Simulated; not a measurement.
**CaO (Fm-3m): Pb_Ca, q = +1**

Wanted: the geometry of Pb_Ca at charge +1 in CaO (Fm-3m), and the states that it brings. We take a cell of 54 host atoms with 1 Ca taken out and 1 Pb put in.

Program: an electronic-structure code. Level of theory: plane-wave PAW DFT, r2SCAN; relaxation and single points of a defect supercell at fixed charge in a uniform background. Results are calculated unless marked as measured.

### Step 1. The starting structure

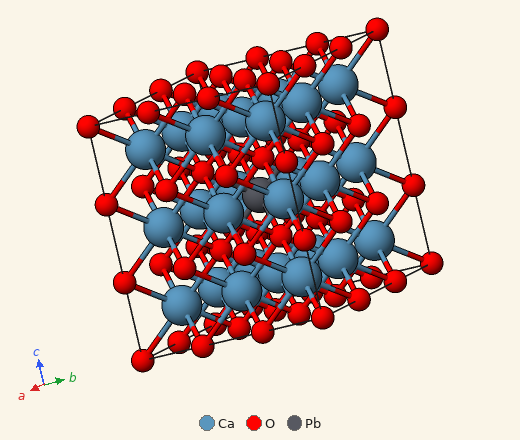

Start, viewed slightly off an axis; calcium blue, oxygen red, lead dark grey. Bonds to atoms that aren't drawn are left out. Some periodic images of atoms are drawn too.

The cell holds 54 atoms: 26 Ca, 27 O and 1 Pb. Cell: a = 10.173 Å, b = 10.173 Å, c = 10.173 Å, α = 60.0°, β = 60.0°, γ = 60.0°. It derives from CaO (space group Fm-3m). Nearest the centre at fractional (0.667, 0.667, 0.333): Pb51 at 0.00 Å, O28 at 2.40 Å, O44 at 2.40 Å, O32 at 2.40 Å, O34 at 2.40 Å, O46 at 2.40 Å, O50 at 2.40 Å, Ca21 at 3.39 Å. The cell carries charge +1.

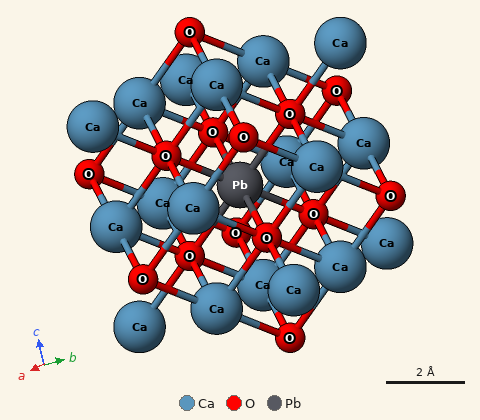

The atoms within 5 Å of the centre.

Screening for the image-charge correction: ε∞ = 3.85, ε0 = 16.67, computed on the host (DFPT, PBEsol, on the r2SCAN cell), and a cell off the functional's own equilibrium shifts the ionic part.

The cell's shortest repeat is 10.2 Å.

The total moment is held at 1 μB.

### Step 2. Relaxation, r2SCAN

Each atom starts 0.05 Å or so off its site in a random direction: a symmetric start keeps its symmetry, and would miss off-centre moves and Jahn–Teller distortions. Forces are taken at one point at (¼, ¼, ¼). The cell holds 1 electron fewer than the neutral one, with a uniform background that keeps it neutral on the whole. The electron count is odd, so at least one spin is unpaired; this run locks the moment at 1 μB.

Contents of qp1_M1.relax/input.yaml:

```yaml
crystal:
  lattice:
    - [0.0, 7.19307716, 7.19307716]
    - [7.19307716, 0.0, 7.19307716]
    - [7.19307716, 7.19307716, 0.0]
  atoms:
    - { symbol: Ca, position: [0.0, 0.0, 0.0] }
    - { symbol: O, position: [0.16666667, 0.16666667, 0.16666667] }
    - { symbol: Ca, position: [0.0, 0.0, 0.33333333] }
    - { symbol: O, position: [0.16666667, 0.16666667, 0.5] }
    - { symbol: Ca, position: [0.0, 0.0, 0.66666667] }
    - { symbol: O, position: [0.16666667, 0.16666667, 0.83333333] }
    - { symbol: Ca, position: [0.0, 0.33333333, 0.0] }
    - { symbol: O, position: [0.16666667, 0.5, 0.16666667] }
    - { symbol: Ca, position: [0.0, 0.33333333, 0.33333333] }
    - { symbol: O, position: [0.16666667, 0.5, 0.5] }
    - { symbol: Ca, position: [0.0, 0.33333333, 0.66666667] }
    - { symbol: O, position: [0.16666667, 0.5, 0.83333333] }
    - { symbol: Ca, position: [0.0, 0.66666667, 0.0] }
    - { symbol: O, position: [0.16666667, 0.83333333, 0.16666667] }
    - { symbol: Ca, position: [0.0, 0.66666667, 0.33333333] }
    - { symbol: O, position: [0.16666667, 0.83333333, 0.5] }
    - { symbol: Ca, position: [0.0, 0.66666667, 0.66666667] }
    - { symbol: O, position: [0.16666667, 0.83333333, 0.83333333] }
    - { symbol: Ca, position: [0.33333333, 0.0, 0.0] }
    - { symbol: O, position: [0.5, 0.16666667, 0.16666667] }
    - { symbol: Ca, position: [0.33333333, 0.0, 0.33333333] }
    - { symbol: O, position: [0.5, 0.16666667, 0.5] }
    - { symbol: Ca, position: [0.33333333, 0.0, 0.66666667] }
    - { symbol: O, position: [0.5, 0.16666667, 0.83333333] }
    - { symbol: Ca, position: [0.33333333, 0.33333333, 0.0] }
    - { symbol: O, position: [0.5, 0.5, 0.16666667] }
    - { symbol: Ca, position: [0.33333333, 0.33333333, 0.33333333] }
    - { symbol: O, position: [0.5, 0.5, 0.5] }
    - { symbol: Ca, position: [0.33333333, 0.33333333, 0.66666667] }
    - { symbol: O, position: [0.5, 0.5, 0.83333333] }
    - { symbol: Ca, position: [0.33333333, 0.66666667, 0.0] }
    - { symbol: O, position: [0.5, 0.83333333, 0.16666667] }
    - { symbol: Ca, position: [0.33333333, 0.66666667, 0.33333333] }
    - { symbol: O, position: [0.5, 0.83333333, 0.5] }
    - { symbol: Ca, position: [0.33333333, 0.66666667, 0.66666667] }
    - { symbol: O, position: [0.5, 0.83333333, 0.83333333] }
    - { symbol: Ca, position: [0.66666667, 0.0, 0.0] }
    - { symbol: O, position: [0.83333333, 0.16666667, 0.16666667] }
    - { symbol: Ca, position: [0.66666667, 0.0, 0.33333333] }
    - { symbol: O, position: [0.83333333, 0.16666667, 0.5] }
    - { symbol: Ca, position: [0.66666667, 0.0, 0.66666667] }
    - { symbol: O, position: [0.83333333, 0.16666667, 0.83333333] }
    - { symbol: Ca, position: [0.66666667, 0.33333333, 0.0] }
    - { symbol: O, position: [0.83333333, 0.5, 0.16666667] }
    - { symbol: Ca, position: [0.66666667, 0.33333333, 0.33333333] }
    - { symbol: O, position: [0.83333333, 0.5, 0.5] }
    - { symbol: Ca, position: [0.66666667, 0.33333333, 0.66666667] }
    - { symbol: O, position: [0.83333333, 0.5, 0.83333333] }
    - { symbol: Ca, position: [0.66666667, 0.66666667, 0.0] }
    - { symbol: O, position: [0.83333333, 0.83333333, 0.16666667] }
    - { symbol: Pb, position: [0.66666667, 0.66666667, 0.33333333] }
    - { symbol: O, position: [0.83333333, 0.83333333, 0.5] }
    - { symbol: Ca, position: [0.66666667, 0.66666667, 0.66666667] }
    - { symbol: O, position: [0.83333333, 0.83333333, 0.83333333] }
  host:
    repeats: [3, 3, 3]
    atoms:
      - { symbol: Ca, position: [0.0, 0.0, 0.0] }
      - { symbol: O, position: [0.5, 0.5, 0.5] }
total_charge: 1
basis:
  ecutwfc: 500
  xc_grid: 2
hamiltonian:
  xc: r2scan
  pseudopotentials: { kind: paw, paw: { folder: soft_1 } }
kpoints:
  mp_grid: { grid: [1, 1, 1], shift: [0.25, 0.25, 0.25] }
magnetization:
  spin_polarized: true
  initial_magnetization: 1
  spin_locking: { lock_magnetization: hard }
scf:
  occupations: { method: fixed }
  max_iter: 60
output:
  forces: true
  charged_corrections:
    epsilon: 3.85
    static_epsilon: 16.67
    defect_position: [0.666667, 0.666667, 0.333333]
relax:
  f_tol: 0.02
  max_steps: 80
  random_displacement: { amplitude: 0.05, seed: 5406 }
checkpoint:
  write: "../qp1_M1.relax.run"
  compress: false
  write_wavefunctions: true
  write_every: 100000
```

Launch:

```sh
$ dft run input.yaml --threads 4 --pin off --max-ram 7536MiB --backend cpu --events-out ev --progress --plain --runs-dir out
```

Numbers of over 12 decimals in the logs are rounded to 6 here.

What it wrote:

```text
[... repeated set-up lines and file paths are left out, and long positions are rounded to six places ...]
Warning: This run holds its total moment fixed (magnetization.spin_locking.lock_magnetization: hard) and mixes its density by anderson or broyden (scf.mixing.algorithm, typed or taken by auto). [...]
Engine: dft, aarch64-unknown-linux-gnu
Pseudopotentials: kind: paw
Pseudopotential: Ca, paw, valence charge 10, recommended cutoff 500 eV (meta_gga), soft_1/Ca.paw
Pseudopotential: O, paw, valence charge 6, recommended cutoff 500 eV (meta_gga), soft_1/O.paw
Pseudopotential: Pb, paw, valence charge 14, recommended cutoff 500 eV (meta_gga), soft_1/Pb.paw
Functional definition: r2SCAN
  parameter k0 = 0.174
  parameter k1 = 0.065
  parameter a1 = 4.9479
  exchange = r2scan_x(k0 = k0, k1 = k1, a1 = a1)
  correlation = r2scan_c
Crystal: 54 atoms, lattice volume = 744.345 Å³
Basis set: ecut = 500 eV, 18883 PW (Γ), exchange–correlation on 150×150×150 points (8 copies of the dense FFT grid, shifted against one another)
Bands: 272, of which v1, the nominal top of the filled ones, is band 218 counted from 1 (217 counted from 0)
Symmetry: 1 space group operations
k-points: 1
Non-local potential: Ca, projectors of the file, l = 0: 3, l = 1: 2, l = 2: 2
Non-local potential: O, projectors of the file, l = 0: 2, l = 1: 2, l = 2: 1
Non-local potential: Pb, projectors of the file, l = 0: 2, l = 1: 2, l = 2: 2, l = 3: 1
PAW form: soft (Blöchl's): semilocal exchange-correlation on the pseudo side does not see the compensation charge
PAW frozen core: Ca, regenerated for the run's functional (the file was generated under x = pbe(κ = 0.804, μ = 0.219515), c = pbe(β = 0.066725))
PAW frozen core: O, regenerated for the run's functional (the file was generated under x = pbe(κ = 0.804, μ = 0.219515), c = pbe(β = 0.066725))
PAW frozen core: Pb, regenerated for the run's functional (the file was generated under x = pbe(κ = 0.804, μ = 0.219515), c = pbe(β = 0.066725))
PAW one-centre angular grid: Ca, 302 points (default); XC on 160 Gauss nodes
PAW one-centre angular grid: O, 302 points (default); XC on 160 Gauss nodes
PAW one-centre angular grid: Pb, 590 points (default); XC on 160 Gauss nodes
Initial density: superposition of atomic densities (chi_scale 0.1, normalization cell, long waves kept (reshape's long-wave potential 0.27 eV rms))
Starting moments: Σ|m| = 1 μB on 54 of 54 sites
Initial wavefunctions: pseudopotential atomic-orbital guess
Functional: x = r2scan, c = r2scan; τ floored in thin density (d = 2e-4 eV/Å³)
SCF iter   1: F=—  HF=-74755.330898 eV  |F-HF|=—  |Δ(HF+E_count)|=         —  Δρ=4.40e-2 (↑4.20e-2 ↓4.40e-2)  dr2=6.78e1  dr2_τ=3.31e-1  dr2_m=6.32e-2  M=1.000 μB ∫|m|=1.088 μB  β_m=1.20  ethr=3.10e-3  ⟨swp⟩=8.0  Hψ=1700  notcnv=0  defer=108
preconditioner: auto → Resta (q_TF=auto, 2.495 Å⁻¹)  ε∞=3.2  [insulator: Δε(μ)=0.127 eV  Ē_g=18.137 eV  n_scr=180 (ndim 8)  ℏωp=26.6 eV  f_vac=0.000  ε∞_Penn≈3.2]
spin=Collinear: Resta preconditioning applied to the charge; magnetization (m = ρ↑ − ρ↓) channel mixes plain (no charge-response kernel on spin).
SCF iter   2: F=—  HF=-74746.737145 eV  |F-HF|=—  |Δ(HF+E_count)|=    8.59e0  Δρ=2.03e-2 (↑2.02e-2 ↓2.03e-2)  dr2=1.84e1  dr2_τ=2.04e-1  dr2_m=9.57e-3  M=1.000 μB ∫|m|=1.199 μB  β_m=1.20  ethr=3.10e-3  ⟨swp⟩=8.0  Hψ=1080  notcnv=0  defer=103  κ⁻¹=1.0e0(r=1)
SCF iter   3: F=—  HF=-74744.505683 eV  |F-HF|=—  |Δ(HF+E_count)|=    2.23e0  Δρ=1.21e-2 (↑1.21e-2 ↓1.20e-2)  dr2=6.44e0  dr2_τ=5.31e-2  dr2_m=2.30e-3  M=1.000 μB ∫|m|=1.240 μB  β_m=1.20  ethr=3.10e-3  ⟨swp⟩=2.5  Hψ=753  notcnv=0  defer=102  κ⁻¹=6.2e-2(r=2)
SCF iter   4: F=—  HF=-74744.894387 eV  |F-HF|=—  |Δ(HF+E_count)|=   3.89e-1  Δρ=4.93e-3 (↑4.87e-3 ↓4.93e-3)  dr2=5.89e-1  dr2_τ=9.98e-3  dr2_m=7.99e-4  M=1.000 μB ∫|m|=1.261 μB  β_m=1.20  ethr=1.48e-3  ⟨swp⟩=6.0  Hψ=939  notcnv=0  defer=102  κ⁻¹=8.3e-3(r=3)
SCF iter   5: F=—  HF=-74745.002946 eV  |F-HF|=—  |Δ(HF+E_count)|=   1.09e-1  Δρ=3.19e-3 (↑3.19e-3 ↓3.16e-3)  dr2=2.06e-1  dr2_τ=4.32e-3  dr2_m=5.08e-5  M=1.000 μB ∫|m|=1.253 μB  β_m=1.20  ethr=1.35e-4  ⟨swp⟩=5.5  Hψ=763  notcnv=0  defer=105  κ⁻¹=1.5e-3(r=4)
SCF iter   6: F=—  HF=-74745.047100 eV  |F-HF|=—  |Δ(HF+E_count)|=   4.42e-2  Δρ=8.73e-4 (↑8.55e-4 ↓8.73e-4)  dr2=1.56e-2  dr2_τ=3.40e-4  dr2_m=8.23e-5  M=1.000 μB ∫|m|=1.260 μB  β_m=1.20  ethr=4.74e-5  ⟨swp⟩=6.0  Hψ=690  notcnv=0  defer=105  κ⁻¹=2.4e-4(r=5)
SCF iter   7: F=—  HF=-74745.052348 eV  |F-HF|=—  |Δ(HF+E_count)|=   5.25e-3  Δρ=3.64e-4 (↑3.64e-4 ↓3.62e-4)  dr2=2.07e-3  dr2_τ=7.11e-5  dr2_m=1.75e-5  M=1.000 μB ∫|m|=1.265 μB  β_m=1.20  ethr=3.58e-6  ⟨swp⟩=5.0  Hψ=650  notcnv=0  defer=105  κ⁻¹=4.9e-5(r=6)
SCF iter   8: F=—  HF=-74745.054879 eV  |F-HF|=—  |Δ(HF+E_count)|=   2.53e-3  Δρ=2.14e-4 (↑2.14e-4 ↓2.11e-4)  dr2=5.64e-4  dr2_τ=2.65e-5  dr2_m=4.75e-6  M=1.000 μB ∫|m|=1.264 μB  β_m=1.20  ethr=4.77e-7  ⟨swp⟩=2.0  Hψ=775  notcnv=0  defer=105  κ⁻¹=9.5e-6(r=7)
SCF iter   9: F=—  HF=-74745.055351 eV  |F-HF|=—  |Δ(HF+E_count)|=   4.71e-4  Δρ=8.83e-5 (↑8.75e-5 ↓8.83e-5)  dr2=9.92e-5  dr2_τ=3.99e-6  dr2_m=9.97e-7  M=1.000 μB ∫|m|=1.263 μB  β_m=1.20  ethr=1.30e-7  ⟨swp⟩=2.0  Hψ=880  notcnv=0  defer=105  κ⁻¹=1.6e-6(r=8)
SCF iter  10: F=—  HF=-74745.055420 eV  |F-HF|=—  |Δ(HF+E_count)|=   6.95e-5  Δρ=3.48e-5 (↑3.18e-5 ↓3.48e-5)  dr2=1.88e-5  dr2_τ=4.74e-7  dr2_m=2.18e-7  M=1.000 μB ∫|m|=1.263 μB  β_m=1.20  ethr=2.28e-8  ⟨swp⟩=2.0  Hψ=773  notcnv=0  defer=105  κ⁻¹=1.5e-6(r=8)
SCF iter  11: F=-74745.055425 eV  HF=-74745.055425 eV  |F-HF|=3.10e-7  |Δ(HF+E_count)|=   4.29e-6  Δρ=9.04e-6 (↑8.74e-6 ↓9.04e-6)  dr2=1.33e-6  dr2_τ=3.27e-8  dr2_m=2.86e-8  M=1.000 μB ∫|m|=1.263 μB  ethr=2.30e-9  ⟨swp⟩=4.5  Hψ=1520  notcnv=0
SCF 1 converged in 11 iterations: F = -74745.055425 eV  dr2 = 1.33e-6
  greatest PAW one-centre occupation: 0.995 electrons in one spin orbital (limit 2), on the Ca atom at site 34 (counted from 0), in its partial waves of l = 0
relax step   1: F+E_penalty+E_count = -74745.05542497 eV  Δ(F+E_penalty+E_count) = +0.000e0 eV  max|allowed force component| = 9.660e-1 eV/Å  Δτ_max = 0.0000 Å  (11 SCF iters, dr2 threshold 1.00e-5 eV, accepted)
[... the SCF cycles and remarks between the steps are left out from here to the last step ...]
relax step   2: F+E_penalty+E_count = -74744.72482948 eV  Δ(F+E_penalty+E_count) = +3.306e-1 eV  max|allowed force component| = 1.168e0 eV/Å  Δτ_max = 0.1697 Å  (8 SCF iters, dr2 threshold 5.83e-5 eV, rejected (line search))
relax step   3: F+E_penalty+E_count = -74745.78132400 eV  Δ(F+E_penalty+E_count) = -7.259e-1 eV  max|allowed force component| = 2.577e-2 eV/Å  Δτ_max = 0.0782 Å  (12 SCF iters, accepted)
SCF iter   1: F=—  HF=-74745.778701 eV  |F-HF|=—  |Δ(HF+E_count)|=         —  Δρ=1.88e-4 (↑1.55e-4 ↓1.88e-4)  dr2=7.27e-4  dr2_τ=2.41e-3  dr2_m=1.45e-5  M=1.000 μB ∫|m|=1.260 μB  β_m=1.20  ethr=2.30e-6  ⟨swp⟩=5.0  Hψ=1089  notcnv=0  defer=104
SCF iter   2: F=—  HF=-74745.780672 eV  |F-HF|=—  |Δ(HF+E_count)|=   1.97e-3  Δρ=1.08e-4 (↑1.08e-4 ↓1.07e-4)  dr2=3.15e-4  dr2_τ=5.80e-6  dr2_m=4.61e-7  M=1.000 μB ∫|m|=1.260 μB  β_m=1.20  ethr=1.67e-7  ⟨swp⟩=2.0  Hψ=1022  notcnv=0  defer=104  κ⁻¹=1.0e0(r=1)
SCF iter   3: F=—  HF=-74745.780636 eV  |F-HF|=—  |Δ(HF+E_count)|=   3.58e-5  Δρ=6.62e-5 (↑6.54e-5 ↓6.62e-5)  dr2=1.12e-4  dr2_τ=2.05e-6  dr2_m=5.19e-8  M=1.000 μB ∫|m|=1.260 μB  β_m=1.20  ethr=7.24e-8  ⟨swp⟩=1.5  Hψ=446  notcnv=0  defer=100  κ⁻¹=2.2e-2(r=2)
SCF iter   4: F=—  HF=-74745.780621 eV  |F-HF|=—  |Δ(HF+E_count)|=   1.52e-5  Δρ=2.18e-5 (↑2.18e-5 ↓2.12e-5)  dr2=9.81e-6  dr2_τ=2.51e-7  dr2_m=2.59e-8  M=1.000 μB ∫|m|=1.260 μB  β_m=1.20  ethr=2.58e-8  ⟨swp⟩=2.0  Hψ=808  notcnv=0  defer=99  κ⁻¹=1.4e-3(r=3)
SCF iter   5: F=—  HF=-74745.782044 eV  |F-HF|=—  |Δ(HF+E_count)|=   1.42e-3  Δρ=1.09e-5 (↑1.08e-5 ↓1.09e-5)  dr2=2.32e-6  dr2_τ=5.79e-8  dr2_m=8.70e-9  M=1.000 μB ∫|m|=1.260 μB  β_m=1.20  ethr=2.26e-9  ⟨swp⟩=3.0  Hψ=678  notcnv=0  defer=99  κ⁻¹=3.1e-4(r=4)
SCF iter   6: F=—  HF=-74745.782044 eV  |F-HF|=—  |Δ(HF+E_count)|=   3.86e-7  Δρ=3.73e-6 (↑3.64e-6 ↓3.73e-6)  dr2=1.93e-7  dr2_τ=8.44e-9  dr2_m=8.55e-9  M=1.000 μB ∫|m|=1.260 μB  β_m=1.20  ethr=5.34e-10  ⟨swp⟩=2.0  Hψ=822  notcnv=0  defer=99  κ⁻¹=8.4e-5(r=5)
SCF iter   7: F=-74745.782044 eV  HF=-74745.782044 eV  |F-HF|=4.14e-8  |Δ(HF+E_count)|=   1.28e-7  Δρ=2.30e-6 (↑2.30e-6 ↓2.27e-6)  dr2=5.46e-8  dr2_τ=2.77e-9  dr2_m=1.85e-10  M=1.000 μB ∫|m|=1.260 μB  ethr=2.30e-11  ⟨swp⟩=4.0  Hψ=1564  notcnv=0
SCF 4 converged in 7 iterations: F = -74745.782044 eV  dr2 = 5.46e-8
relax step   4: F+E_penalty+E_count = -74745.78204424 eV  Δ(F+E_penalty+E_count) = -7.202e-4 eV  max|allowed force component| = 3.409e-3 eV/Å  Δτ_max = 0.0051 Å  (7 SCF iters, accepted)
NSCF: frozen V_eff on 1 k-points
the band table was solved once a step of the walk had ended and its energy, with any forces and stress, was formed, with the checks that follow a solve (2464 applications of the Hamiltonian). They found nothing against the state; [...]
iter 1 solved again at ethr=1.26e-11 eV; its pass at ethr=3.10e-3 eV (dr2=5.47e-8 eV) is discarded
SCF iter   1: F=—  HF=-74745.782044 eV  |F-HF|=—  |Δ(HF+E_count)|=         —  Δρ=2.30e-6 (↑2.30e-6 ↓2.27e-6)  dr2=5.47e-8  dr2_τ=2.77e-9  dr2_m=1.84e-10  M=1.000 μB ∫|m|=1.260 μB  β_m=1.20  ethr=1.26e-11  ⟨swp⟩=1.0  Hψ=1510  notcnv=0
SCF iter   2: F=-74745.782044 eV  HF=-74745.782044 eV  |F-HF|=2.73e-8  |Δ(HF+E_count)|=   2.00e-8  Δρ=1.66e-6 (↑1.66e-6 ↓1.66e-6)  dr2=3.00e-8  dr2_τ=1.44e-9  dr2_m=7.71e-12  M=1.000 μB ∫|m|=1.260 μB  ethr=1.26e-11  ⟨swp⟩=2.5  Hψ=1069  notcnv=0
SCF 5 converged in 2 iterations: F = -74745.782044 eV  dr2 = 3.00e-8
NSCF: frozen V_eff on 1 k-points
the band table was solved once a step of the walk had ended and its energy, with any forces and stress, was formed, with the checks that follow a solve (1777 applications of the Hamiltonian). They found nothing against the state; [...]
SCF converged after 2 iterations
Stability not checked: this state was not tested for a lower state beside it, because the mixer in use, unlike msr1, does not test its closes by its own steps (another_mixer; see scf.mixing.algorithm and scf.lower_state_search)
Magnetization: 1.0000 μB (218.0000 up, 217.0000 down)
Absolute magnetization: 1.1871 μB (∫|ρ↑−ρ↓|, with the PAW one-centre terms)
Spin contamination: 0.0040 ħ² per cell (⟨S²⟩ above its minimum at these occupations)
Per-site moments (μB) at R_I (Å): [(0.00323372, 0.982784), (-0.000111564, 0.980965), (-3.543708025653662e-5, 0.989665), [... 51 left out ...]
Free energy (F): -74745.782044 eV
Harris-Foulkes:  -74745.782044 eV  (|F-HF|=2.73e-8)
Internal energy: -74745.782044 eV  (E = F + TS)
E sigma→0 (E₀):  -74745.782044 eV
Fermi energy:    8.697561 (↑ 8.697561, ↓ 7.547188) eV
--- Per-component energies (eV) ---
  E_band       = -2915.465878
  E_kinetic    = 11546.215818
  E_local      = -24157.244025  (includes V_loc(G=0)·N_el)
  E_nonlocal   = 4032.719230
  E_hartree    = 8072.645209
  E_xc         = -5460.223020
  E_vxc        = -7651.723012  (∫ρ·V_xc dr)
  E_paw        = -37517.482506  (= ΣΔE_a)
  E_vpaw       = -3302.382870  (= ΣTr[D̂ρ^β])
  E_aug_tail   = 0.007189  (compensation charges beyond the density's cutoff)
  E_vtau       = 471.651318  (kinetic-family band-sum trace: ∫τ·v_τ [+ j·A + Jᵃ·Aᵃ] dr)
  E_ewald      = -31256.785527
  E_core_change = -5.634412  (= ΣΔE_core)
  E_smearing   = -0.000000  (= −TS)
  E_closure    = 0.000000  (closes the sum)
  E_deformation_potential = 19.399381  (in the stress; not in F)
  Σ components = -74745.782044   (vs F -74745.782044, Δ=0.00e0)
--- Forces (eV/Å), atoms counted from 1 ---
  atom   1  Ca    -0.00162896     0.00037284     0.00339650
  atom   2  O     -0.00075106    -0.00031532     0.00150514
  [... 25 atoms left out ...]
  atom  28  O     -0.00338477     0.00096851     0.00440546
  [... 3 atoms left out ...]
  atom  32  O      0.00034691     0.00270623     0.00158557
  atom  33  Ca    -0.00076510    -0.00029984    -0.00037705
  atom  34  O     -0.00269163    -0.00169329     0.00265730
  atom  35  Ca     0.00048028    -0.00062305     0.00148906
  [... 8 atoms left out ...]
  atom  44  O      0.00264866     0.00095581    -0.00184393
  atom  45  Ca     0.00048886     0.00004253     0.00143809
  atom  46  O     -0.00119752    -0.00215126     0.00025822
  [... 3 atoms left out ...]
  atom  50  O      0.00298537    -0.00104135    -0.00217618
  atom  51  Pb    -0.00069074    -0.00006028     0.00058871
  [... 3 atoms left out ...]
  max |Σ_I F_I| component: 6.11e-2 eV/Å
--- Charged-cell corrections in eV (Makov–Payne, q = +1.000 e, ε = 16.670) ---
  F (periodic)     = -74745.782044  (uncorrected; the corrections below are reported, never added to it)
  E_corr1          = +0.137647  (monopole, q²α_M/2εL)
  F Makov-Payne    = -74745.644397  (F + E_corr1; no measured alignment; for a localised charge, not one spread in a band: unchecked)
  no potential alignment in this run, which stands beside a crystal: run the host's input off dft write-host-input, and read the two finished runs by dft place-levels (neither reads a slab, a wire or a sheet, whose cell leaves a vacuum)
--- Band table (eV) ---
  k-point 0 ↑: bands = ["-31.3703", "-31.3328", "-31.3179", "-31.3175", [... 264 left out ...] "16.1054", "16.1067", "16.1068", "16.1323"]
  k-point 0 ↓: bands = ["-31.3688", "-31.3314", "-31.3171", "-31.3167", [... 264 left out ...] "16.1088", "16.1144", "16.1145", "16.1420"]
--- Relaxed structure (4 steps of the walk, 3 accepted, 0 SCFs on fresh bases) ---
  F+E_penalty+E_count = -74745.78204424 eV   max|allowed force component| = 3.409e-3 eV/Å
  atoms:
    - { symbol: Ca, position: [0.001573, 0.001399, -0.001840] }
    - { symbol: O, position: [0.167251, 0.167066, 0.165922] }
    [... 25 atoms left out ...]
    - { symbol: O, position: [0.499750, 0.499649, 0.499969] }
    [... 3 atoms left out ...]
    - { symbol: O, position: [0.499809, 0.834258, 0.165286] }
    - { symbol: Ca, position: [0.331112, 0.666996, 0.332637] }
    - { symbol: O, position: [0.499980, 0.834374, 0.500095] }
    - { symbol: Ca, position: [0.331108, 0.667006, 0.668795] }
    [... 8 atoms left out ...]
    - { symbol: O, position: [0.834465, 0.499673, 0.165262] }
    - { symbol: Ca, position: [0.667168, 0.330930, 0.332635] }
    - { symbol: O, position: [0.834586, 0.499807, 0.500069] }
    [... 3 atoms left out ...]
    - { symbol: O, position: [0.834616, 0.834345, 0.165443] }
    - { symbol: Pb, position: [0.667188, 0.667018, 0.332715] }
    [... 3 atoms left out ...]
```

Run time: 3 min. Hardware: 4 threads of Arm Neoverse V1, shared host; peak memory 3.2 GiB.

[end of part 1 of 2]

[Logs are printed without paths, hosts, clocks, repeated set-up lines and the standing remarks that a program may print on its own settings, such as how far it seeks lower states.]

[Hosts, paths, dates, database ids (printed as entryN), source tags and the programs' standing remarks are cut or masked in the printed files.]

[A defect's name tells the site on which it was built; relaxed atoms can leave that site.]

[For some hosts the program warned that the k-mesh of the response run may be too coarse for force constants and the static dielectric constant; such warnings are not shown here.]
